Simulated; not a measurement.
# SrEuMgWO6 (F-43m): the equilibrium volume

At what volume is SrEuMgWO6 (F-43m) free of pressure?

Method: DFT PBEsol+U (U_eff = 6 eV on Eu 4f), scalar-relativistic, plane waves, PAW.

## 1. The starting structure

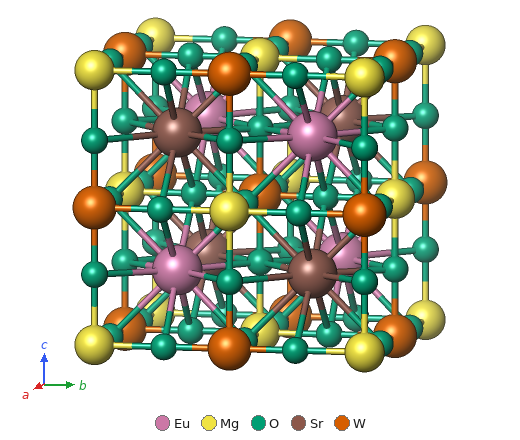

Start, viewed slightly off an axis; europium pink, magnesium yellow, oxygen teal, strontium brown, tungsten orange. Atoms on the faces are drawn again on the opposite ones. The cell drawn here is the conventional one.

Coordinates:

```
Eu Mg O Sr W
1.0
     0.00000    4.02127    4.02127
     4.02127    0.00000    4.02127
     4.02127    4.02127    0.00000
Eu Mg O Sr W
1 1 6 1 1
Cartesian
  2.0106 2.0106 2.0106
  0.0000 0.0000 0.0000
  2.0623 4.0213 4.0213
  5.9803 4.0213 4.0213
  4.0213 2.0623 4.0213
  4.0213 5.9803 4.0213
  4.0213 4.0213 2.0623
  4.0213 4.0213 5.9803
  6.0319 6.0319 6.0319
  4.0213 4.0213 4.0213
```

The moments start at Eu 7.00 μB.

## 2. At the starting volume (PBEsol+U, 4×4×4 mesh)

Input file input.yaml:

```yaml
crystal:
  lattice:
    - [0.0, 4.02127161, 4.02127161]
    - [4.02127161, 0.0, 4.02127161]
    - [4.02127161, 4.02127161, 0.0]
  atoms:
    - { symbol: Eu, position: [0.25, 0.25, 0.25], spin: 7.0 }
    - { symbol: Mg, position: [0.0, 0.0, 0.0] }
    - { symbol: O, position: [0.74357794, 0.25642206, 0.25642206] }
    - { symbol: O, position: [0.25642206, 0.74357794, 0.74357794] }
    - { symbol: O, position: [0.25642206, 0.74357794, 0.25642206] }
    - { symbol: O, position: [0.74357794, 0.25642206, 0.74357794] }
    - { symbol: O, position: [0.25642206, 0.25642206, 0.74357794] }
    - { symbol: O, position: [0.74357794, 0.74357794, 0.25642206] }
    - { symbol: Sr, position: [0.75, 0.75, 0.75] }
    - { symbol: W, position: [0.5, 0.5, 0.5] }
basis:
  ecutwfc: 420
kpoints:
  mp_grid: { grid: [4, 4, 4] }
hamiltonian:
  xc: pbesol
  hubbard: { sites: [{ species: Eu, l: f, u_eff: 6.0 }] }
scf:
  occupations: { method: gaussian, width: 0.1 }
  lower_state_search: "off"
output:
  forces: true
  stress: true
  eigenvalues: true
  populations: true
  hubbard: { sites: [{ species: Eu, l: f }] }
magnetization:
  spin_polarized: true
```

Launch:

```sh
> dft run input.yaml --threads 8 --pin off --max-ram 14336MiB --backend cpu --events-out ev --progress --plain --runs-dir out
```

Log:

```text
Warning: RAYON_NUM_THREADS=8 ignored (pool sized by the plan → 8); use --threads N
Eu: projections on atomic orbitals take those of the free atom [Kr 4d10] 4f7 5s2 5p6 5d0 6s2, of charge +0.00 (hamiltonian.pseudopotentials.projection_atoms); the dataset's partial waves leave at most 1.0e-3 of an orbital's norm unspanned inside its sphere
Mg: projections on atomic orbitals take those of the free atom [He] 2s2 2p6 3s2, of charge +0.00 (hamiltonian.pseudopotentials.projection_atoms); the dataset's partial waves leave at most 2.0e-8 of an orbital's norm unspanned inside its sphere
O: projections on atomic orbitals take those of the free atom [He] 2s2 2p4, of charge +0.00 (hamiltonian.pseudopotentials.projection_atoms); the dataset's partial waves leave at most 1.9e-8 of an orbital's norm unspanned inside its sphere
Sr: projections on atomic orbitals take those of the free atom [Ar 3d10] 4s2 4p6 5s2, of charge +0.00 (hamiltonian.pseudopotentials.projection_atoms); the dataset's partial waves leave at most 2.8e-6 of an orbital's norm unspanned inside its sphere
W: projections on atomic orbitals take those of the free atom [Kr 4d10 4f14] 5s2 5p6 5d4 6s2, of charge +0.00 (hamiltonian.pseudopotentials.projection_atoms); the dataset's partial waves leave at most 6.5e-5 of an orbital's norm unspanned inside its sphere
Engine: dft, aarch64-unknown-linux-gnu
Pseudopotentials: kind: paw
Pseudopotential: Eu, paw, valence charge 17, recommended cutoff 420 eV (normal), Eu.paw
Pseudopotential: Mg, paw, valence charge 10, recommended cutoff 420 eV (normal), Mg.paw
Pseudopotential: O, paw, valence charge 6, recommended cutoff 420 eV (normal), O.paw
Pseudopotential: Sr, paw, valence charge 10, recommended cutoff 420 eV (normal), Sr.paw
Pseudopotential: W, paw, valence charge 14, recommended cutoff 420 eV (normal), W.paw
Functional definition: PBEsol
  exchange = pbesol_x
  correlation = pbesol_c
Crystal: 10 atoms, lattice volume = 130.053 Å³
Basis set: ecut = 420 eV, 2637 PW (Γ), exchange–correlation on 80×80×80 points (8 copies of the dense FFT grid, shifted against one another)
Bands: 57, of which v1, the nominal top of the filled ones, is band 44 counted from 1 (43 counted from 0)
Symmetry: 24 space group operations
Space group: F-43m (ITA 216), of the structure as read, at distance tolerance 5.1e-5 Å
Magnetic group: BNS 216.74 (UNI 1576), of the structure as read, at distance tolerance 5.1e-5 Å
k-points: 8 of 64 (time reversal used)
Non-local potential: Eu, projectors of the file, l = 0: 3, l = 1: 2, l = 2: 2, l = 3: 3
Non-local potential: Mg, projectors of the file, l = 0: 3, l = 1: 2, l = 2: 1
Non-local potential: O, projectors of the file, l = 0: 2, l = 1: 2, l = 2: 1
Non-local potential: Sr, projectors of the file, l = 0: 3, l = 1: 2, l = 2: 2
Non-local potential: W, projectors of the file, l = 0: 3, l = 1: 2, l = 2: 2, l = 3: 1
PAW form: soft (Blöchl's): semilocal exchange-correlation on the pseudo side does not see the compensation charge
PAW frozen core: Eu, regenerated for the run's functional, and the local potential with it (the file was generated under x = pbe(κ = 0.804, μ = 0.2195149727645171), c = pbe(β = 0.06672455060314922))
PAW frozen core: Mg, regenerated for the run's functional, and the local potential with it (the file was generated under x = pbe(κ = 0.804, μ = 0.2195149727645171), c = pbe(β = 0.06672455060314922))
PAW frozen core: O, regenerated for the run's functional, and the local potential with it (the file was generated under x = pbe(κ = 0.804, μ = 0.2195149727645171), c = pbe(β = 0.06672455060314922))
PAW frozen core: Sr, regenerated for the run's functional, and the local potential with it (the file was generated under x = pbe(κ = 0.804, μ = 0.2195149727645171), c = pbe(β = 0.06672455060314922))
PAW frozen core: W, regenerated for the run's functional, and the local potential with it (the file was generated under x = pbe(κ = 0.804, μ = 0.2195149727645171), c = pbe(β = 0.06672455060314922))
PAW one-centre angular grid: Eu, 590 points (default); XC on 64 Gauss nodes
PAW one-centre angular grid: Mg, 110 points (default); XC on 64 Gauss nodes
PAW one-centre angular grid: O, 110 points (default); XC on 64 Gauss nodes
PAW one-centre angular grid: Sr, 110 points (default); XC on 64 Gauss nodes
PAW one-centre angular grid: W, 590 points (default); XC on 64 Gauss nodes
Initial density: superposition of atomic densities (chi_scale 0.1, normalization cell, long waves kept (reshape's long-wave potential 0.02 eV rms))
Starting moments: Σ|m| = 7 μB on 1 of 10 sites
Initial wavefunctions: pseudopotential atomic-orbital guess
Functional: x = pbesol(κ = 0.804, μ = 0.12345679012345678), c = pbesol(β = 0.046)
SCF iter   1: F=—  HF=-27704.239841 eV  |F-HF|=—  |Δ(HF+E_count)|=         —  Δρ=1.83e-1 (↑1.83e-1 ↓1.42e-1)  dr2=1.63e1  dr2_m=2.96e1  M=7.000 μB ∫|m|=7.240 μB  β_m=1.00  ethr=3.10e-3  ⟨swp⟩=9.3  Hψ=4534  notcnv=0
preconditioner: auto → Resta (q_TF=auto, 2.551 Å⁻¹)  ε∞=4.7  [insulator: Δε(μ)=3.835 eV  Ē_g=13.895 eV  σ=0.100 eV  W_gap=1.00  n_scr=26 (ndim 8)  ℏωp=26.7 eV  f_vac=0.000  D(μ)=0.00/eV (n_scr^D=0)  ε∞_Penn≈4.7]
spin=Collinear: Resta preconditioning applied to the charge; magnetization (m = ρ↑ − ρ↓) channel mixes plain (no charge-response kernel on spin).
SCF iter   2: F=—  HF=-27695.065556 eV  |F-HF|=—  |Δ(HF+E_count)|=    9.17e0  Δρ=3.84e-2 (↑3.84e-2 ↓2.67e-2)  dr2=4.73e0  dr2_m=5.02e-1  M=7.000 μB ∫|m|=7.138 μB  β_m=1.00  ethr=3.10e-3  ⟨swp⟩=3.3  Hψ=2171  notcnv=0  defer=80
SCF iter   3: F=—  HF=-27696.803834 eV  |F-HF|=—  |Δ(HF+E_count)|=    1.74e0  Δρ=1.31e-2 (↑1.31e-2 ↓1.26e-2)  dr2=7.74e-1  dr2_m=6.98e-3  M=7.000 μB ∫|m|=7.103 μB  β_m=1.00  ethr=3.10e-3  ⟨swp⟩=4.2  Hψ=1816  notcnv=0  defer=81
SCF iter   4: F=—  HF=-27699.591226 eV  |F-HF|=—  |Δ(HF+E_count)|=    2.79e0  Δρ=6.36e-3 (↑6.36e-3 ↓6.26e-3)  dr2=2.34e-1  dr2_m=2.74e-3  M=7.000 μB ∫|m|=7.105 μB  β_m=1.00  ethr=8.90e-4  ⟨swp⟩=3.6  Hψ=1757  notcnv=0  defer=86
SCF iter   5: F=—  HF=-27701.239276 eV  |F-HF|=—  |Δ(HF+E_count)|=    1.65e0  Δρ=4.69e-3 (↑4.69e-3 ↓4.08e-3)  dr2=1.29e-1  dr2_m=6.46e-3  M=7.000 μB ∫|m|=7.096 μB  β_m=0.30  ethr=2.69e-4  ⟨swp⟩=3.7  Hψ=1727  notcnv=0  defer=81
Mixer restart at iter 5: flushing history
spin-set hold released at iteration 5 (site moments contracting): the magnetisation degrees of freedom join the quasi-Newton model from the next iteration; the mixer history was flushed
SCF iter   6: F=—  HF=-27701.878002 eV  |F-HF|=—  |Δ(HF+E_count)|=   6.39e-1  Δρ=3.32e-3 (↑2.49e-3 ↓3.32e-3)  dr2=3.23e-2  dr2_m=3.81e-3  M=7.000 μB ∫|m|=7.097 μB  β_m=0.65  ethr=1.48e-4  ⟨swp⟩=2.4  Hψ=1567  notcnv=0  defer=80
SCF iter   7: F=—  HF=-27702.548288 eV  |F-HF|=—  |Δ(HF+E_count)|=   6.70e-1  Δρ=5.81e-3 (↑5.81e-3 ↓2.96e-3)  dr2=7.32e-2  dr2_m=1.00e-2  M=7.000 μB ∫|m|=7.091 μB  β_m=0.52  ethr=3.71e-5  ⟨swp⟩=2.1  Hψ=1613  notcnv=0  defer=80
SCF iter   8: F=—  HF=-27702.528063 eV  |F-HF|=—  |Δ(HF+E_count)|=   2.02e-2  Δρ=1.06e-3 (↑1.06e-3 ↓8.78e-4)  dr2=9.34e-4  dr2_m=1.01e-3  M=7.000 μB ∫|m|=7.095 μB  β_m=0.75  ethr=3.71e-5  ⟨swp⟩=2.1  Hψ=1479  notcnv=0  defer=80
SCF iter   9: F=—  HF=-27702.529084 eV  |F-HF|=—  |Δ(HF+E_count)|=   1.02e-3  Δρ=2.27e-4 (↑1.74e-4 ↓2.27e-4)  dr2=1.72e-4  dr2_m=2.19e-5  M=7.000 μB ∫|m|=7.096 μB  β_m=0.85  ethr=1.07e-6  ⟨swp⟩=2.0  Hψ=1490  notcnv=0  defer=80
SCF iter  10: F=—  HF=-27702.529103 eV  |F-HF|=—  |Δ(HF+E_count)|=   1.96e-5  Δρ=1.46e-4 (↑1.46e-4 ↓1.12e-4)  dr2=8.91e-5  dr2_m=2.75e-6  M=7.000 μB ∫|m|=7.097 μB  β_m=0.70  ethr=1.97e-7  ⟨swp⟩=2.0  Hψ=1360  notcnv=0  defer=80
SCF iter  11: F=—  HF=-27702.529077 eV  |F-HF|=—  |Δ(HF+E_count)|=   2.59e-5  Δρ=5.75e-5 (↑5.75e-5 ↓3.18e-5)  dr2=1.15e-5  dr2_m=7.88e-7  M=7.000 μB ∫|m|=7.097 μB  β_m=0.85  ethr=1.02e-7  ⟨swp⟩=2.0  Hψ=1423  notcnv=0  defer=80
SCF iter  12: F=—  HF=-27702.529076 eV  |F-HF|=—  |Δ(HF+E_count)|=   1.67e-6  Δρ=5.48e-6 (↑5.20e-6 ↓5.48e-6)  dr2=2.08e-7  dr2_m=2.01e-9  M=7.000 μB ∫|m|=7.097 μB  β_m=0.81  ethr=1.32e-8  ⟨swp⟩=2.1  Hψ=1207  notcnv=0  defer=80
SCF iter  13: F=-27702.529076 eV  HF=-27702.529076 eV  |F-HF|=5.42e-10  |Δ(HF+E_count)|=   2.73e-8  Δρ=1.86e-6 (↑1.06e-6 ↓1.86e-6)  dr2=7.95e-9  dr2_m=6.17e-10  M=7.000 μB ∫|m|=7.097 μB  ethr=1.15e-10  ⟨swp⟩=16.6  Hψ=5438  notcnv=0
SCF 1 converged in 13 iterations: F = -27702.529076 eV  dr2 = 7.95e-9
SCF converged after 13 iterations
Magnetization: 7.0000 μB (47.0000 up, 40.0000 down)
Absolute magnetization: 7.0972 μB (∫|ρ↑−ρ↓|, with the PAW one-centre terms)
Spin contamination: 0.0064 ħ² per cell (⟨S²⟩ above its minimum at these occupations)
Per-site moments (μB) at R_I (Å): [(6.851286775442557, 1.1731242091621268), (0.0002506419542384631, 0.8506927687959663), (-0.007915686702699664, 0.8080817703290339), (-0.007915686702699277, 0.8080817703290339), (-0.007915686702699489, 0.8080817703290339), (-0.007915686702699227, 0.8080817703290339), (-0.007915686702699331, 0.8080817703290339), (-0.007915686702699303, 0.8080817703290339), (0.0015021368820023623, 1.1731242091621266), (0.005916635583022384, 0.8080817703290339)]
Free energy (F): -27702.529076 eV
Harris-Foulkes:  -27702.529076 eV  (|F-HF|=5.42e-10)
Internal energy: -27702.529076 eV  (E = F + TS)
E sigma→0 (E₀):  -27702.529076 eV
Fermi energy:    11.277499 eV
--- Per-component energies (eV) ---
  E_band       = -536.899749
  E_kinetic    = 2161.099847
  E_local      = -6617.403524  (includes V_loc(G=0)·N_el)
  E_nonlocal   = 1073.189002
  E_hartree    = 2351.461021
  E_xc         = -1077.619818
  E_vxc        = -1199.387484  (∫ρ·V_xc dr)
  E_hubbard    = 0.118627  (on-site DFT+U / exact-exchange correction)
  E_vhub       = -20.754469  (the Hubbard potential's part of the band-sum identity)
  E_paw        = -18565.286488  (= ΣΔE_a)
  E_vpaw       = -636.582121  (= ΣTr[D̂ρ^β])
  E_aug_tail   = 0.014405  (compensation charges beyond the density's cutoff)
  E_ewald      = -7029.315707
  E_core_change = 1.213560  (= ΣΔE_core)
  E_smearing   = -0.000000  (= −TS)
  E_closure    = -0.000000  (closes the sum)
  Σ components = -27702.529076   (vs F -27702.529076, Δ=0.00e0)
--- Forces (eV/Å), atoms counted from 1 ---
  atom   1  Eu     0.00000000     0.00000000     0.00000000
  atom   2  Mg     0.00000000    -0.00000000     0.00000000
  atom   3  O      1.05870712     0.00000000     0.00000000
  atom   4  O     -1.05870712    -0.00000000     0.00000000
  atom   5  O     -0.00000000     1.05870712     0.00000000
  atom   6  O      0.00000000    -1.05870712    -0.00000000
  atom   7  O     -0.00000000     0.00000000     1.05870712
  atom   8  O      0.00000000    -0.00000000    -1.05870712
  atom   9  Sr    -0.00000000     0.00000000     0.00000000
  atom  10  W     -0.00000000     0.00000000     0.00000000
  max |Σ_I F_I| component: 2.22e-16 eV/Å
--- Stress (GPa, compression-positive) ---
       -9.965884       0.000000      -0.000000
       -0.000000      -9.965884       0.000000
       -0.000000       0.000000      -9.965884
  P = ⅓ Tr σ = -9.9659 GPa (-99.659 kbar)
--- Band table (eV; the first three rows and the last of 16) ---
  k-point 0 ↑: bands = ["-65.0774", "-62.4640", "-29.4216", "-29.4216", "-29.4216", "-29.2803", "-29.2803", "-29.2803", "-28.4879", "-23.4307", "-7.9412", "-7.4272", "-7.4272", "-7.4272", "-6.9321", "-6.9321", "-6.5180", "-6.5180", "-6.5180", "-5.5365", "-5.5365", "-5.5365", "4.0767", "5.4082", "5.4082", "5.4082", "5.5306", "5.5306", "6.4761", "6.4761", "6.4761", "8.1713", "8.1713", "8.1713", "8.9299", "8.9299", "8.9299", "9.3039", "9.3039", "9.3039", "10.1293", "10.1293", "10.1293", "10.1586", "10.4728", "10.4728", "10.4728", "12.1543", "12.1543", "12.1543", "14.2357", "14.2357", "14.3927", "15.5457", "15.5457", "15.5457", "17.1527"]
  k-point 1 ↑: bands = ["-65.0773", "-62.4639", "-29.4215", "-29.4215", "-29.4215", "-29.2812", "-29.2804", "-29.2804", "-28.4868", "-23.4303", "-8.0898", "-7.5245", "-7.5245", "-7.4085", "-6.9635", "-6.9635", "-6.5269", "-6.4191", "-6.4191", "-5.4536", "-5.4536", "-5.3062", "4.4625", "5.1916", "5.1916", "5.2605", "5.4918", "5.4918", "6.1436", "6.9694", "6.9694", "7.7692", "7.7692", "8.0377", "8.2992", "8.8221", "8.8221", "9.0334", "9.0334", "9.1510", "10.1056", "10.1056", "10.1127", "10.1384", "10.2615", "10.2615", "10.4685", "12.3462", "12.4454", "12.4454", "14.9377", "14.9377", "15.2557", "16.0164", "16.0393", "16.0393", "17.3298"]
  k-point 2 ↑: bands = ["-65.0772", "-62.4639", "-29.4215", "-29.4214", "-29.4214", "-29.2821", "-29.2805", "-29.2805", "-28.4857", "-23.4299", "-8.1754", "-7.6072", "-7.6072", "-7.5064", "-6.9893", "-6.9893", "-6.4332", "-6.3389", "-6.3389", "-5.3719", "-5.3719", "-5.1205", "4.6899", "4.9757", "4.9757", "5.5959", "5.5959", "5.6614", "5.7717", "6.9247", "7.2113", "7.2113", "7.5980", "7.5980", "8.5060", "8.6541", "8.6541", "8.7551", "8.7551", "8.9184", "10.0843", "10.0843", "10.1026", "10.1239", "10.1307", "10.1307", "10.4647", "12.4960", "12.6286", "12.6286", "15.8640", "15.8640", "15.9118", "16.4940", "16.5811", "16.5811", "17.0898"]
  k-point 7 ↓: bands = ["-65.0714", "-62.4635", "-29.4215", "-29.4214", "-29.4212", "-29.2733", "-29.2732", "-29.2732", "-25.3650", "-23.4276", "-7.8880", "-7.6031", "-7.0079", "-6.7768", "-6.7608", "-6.6458", "-5.2812", "-5.2679", "-5.2238", "-4.8256", "-4.7712", "-4.7211", "4.2574", "5.0147", "5.1666", "5.1699", "5.7506", "5.8021", "6.8201", "6.8449", "7.0504", "7.5603", "7.6115", "8.0161", "8.0417", "8.0487", "8.0504", "8.2791", "8.9121", "8.9342", "12.6418", "12.6459", "13.2083", "16.3374", "16.8579", "16.8857", "17.1972", "17.3682", "17.3999", "17.6482", "17.7253", "17.8823", "18.1497", "18.3340", "18.6400", "19.7852", "20.0015"]
Occupation matrices written to <dir>
--- Löwdin populations: 10 sites ---
  site symbol       q [e]    m [muB]
     0     Eu     16.5387     7.0184
     1     Mg      8.3946     0.0004
     2      O      6.8385    -0.0066
     3      O      6.8385    -0.0066
     4      O      6.8385    -0.0066
     5      O      6.8385    -0.0066
     6      O      6.8385    -0.0066
     7      O      6.8385    -0.0066
     8     Sr      8.2294     0.0007
     9      W     12.2661     0.0142
  spilling = 0.006207 (of n_electrons = 87.000000)
--- Occupation matrices: 1 shell (run DFT+U table (all-electron-ortho-atomic); ε = 3.24e-4) ---
  Eu0 f_4F: site group Td (-43m)
  Eu0 f_4F up     Tr n = 6.9788  λ = 0.991 0.998 0.998 0.998 0.998 0.998 0.998  [xyz 1.00 (A2u 1.00) A1(1.00) | 3× z(x2-y2) 0.33 (T2u 1.00) T1(1.00) | 3× z3 0.33 (T1u 1.00) T2(1.00)]
  Eu0 f_4F dn     Tr n = 0.0185  λ = 0.002 0.002 0.002 0.002 0.004 0.004 0.004  [4× z3 0.25 (T1u 0.75) T2(0.75) | 3× z(x2-y2) 0.33 (T2u 1.00) T1(1.00)]
  Tr n, λ and their labels are of the run-group-symmetrised matrices; stabiliser: 24 of 48 elements of G0×{1,Θ} (closed), max defect 3.9e-15 at τ = 6.9e-5
```

Run time: 4.5 s. Hardware: 8 threads of Arm Neoverse V1, shared host; peak memory 0.77 GiB.

In short: volume 13.005 Å³/atom, pressure -9.97 GPa, mesh gap 1.60 eV, spin moments in the atoms' spheres Eu 6.85 μB.

[end of part 1 of 3]
